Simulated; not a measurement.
# Neighbours in ZnSe₂, shell by shell

ZnSe₂, cubic, space group Pa3̄ (No. 205), a = 6.452 Å. This is the relaxed structure, by RPBE.

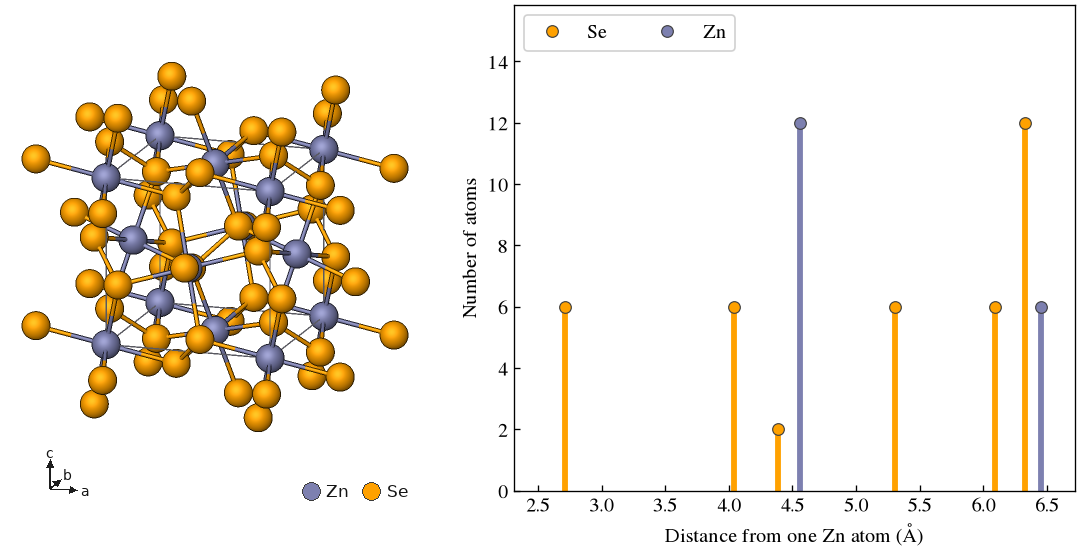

Counting outward from one Zn, the atoms come in shells: 6 Se at 2.72 Å, 6 Se at 4.04 Å, 2 Se at 4.39 Å and 12 Zn at 4.56 Å. These are the distances at which a pair distribution function of the crystal peaks. The nearest other Zn atoms lie 4.56 Å away, 1.68 times as far as the first shell.

| distance (Å) | element | atoms |
| --- | --- | --- |
| 2.716 | Se | 6 |
| 4.040 | Se | 6 |
| 4.386 | Se | 2 |
| 4.562 | Zn | 12 |
| 5.309 | Se | 6 |
| 6.094 | Se | 6 |
| 6.329 | Se | 12 |
| 6.452 | Zn | 6 |

The run says nothing on whether this crystal structure is the stable one.

Cost of the run (cell relaxation, RPBE, ZnSe2, 12 atoms, k-mesh 4×4×4, cutoff 420 eV): 43 s of wall time on 4 threads of Arm Neoverse V1, shared host.
